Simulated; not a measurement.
# La₃Al: electron bands

La₃Al in the cubic space group Pm3̄m, with a = 4.977 Å. The bands below were calculated with the LDA+U functional (a plane-wave cutoff of 420 eV and 8 × 8 × 8 k-points). Dots are the computed points. Zero is the Fermi level.

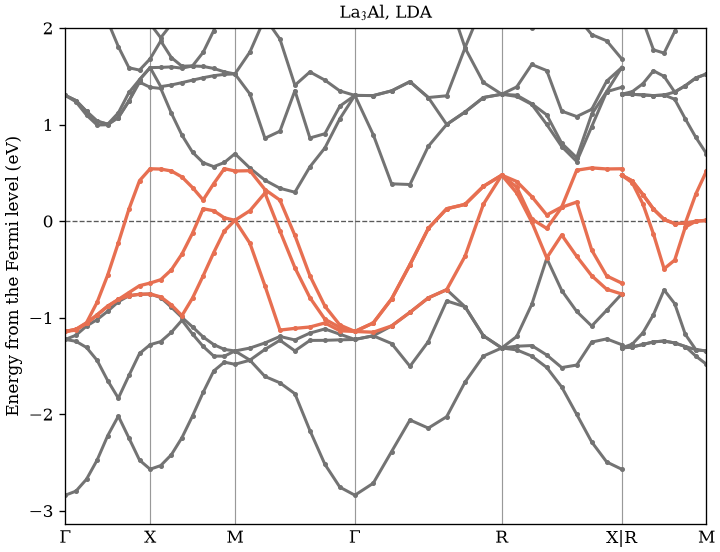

Three bands cross the Fermi level on these lines, so there is no gap. The lowest of them runs from −1.15 eV between Γ and R (about 13 % of the way from Γ) to 0.48 eV at R. Another, higher up, runs from −1.14 eV at Γ to 0.48 eV at R. Whether La₃Al takes this structure at room conditions isn't tested here.

Cost of the run (SCF, states at listed k-points, bands and DOS, LDA+U, La3Al, 4 atoms, k-mesh 8×8×8, cutoff 420 eV, dense mesh 10×10×10): 10 s of wall time on 4 threads of Arm Neoverse V1, shared host.
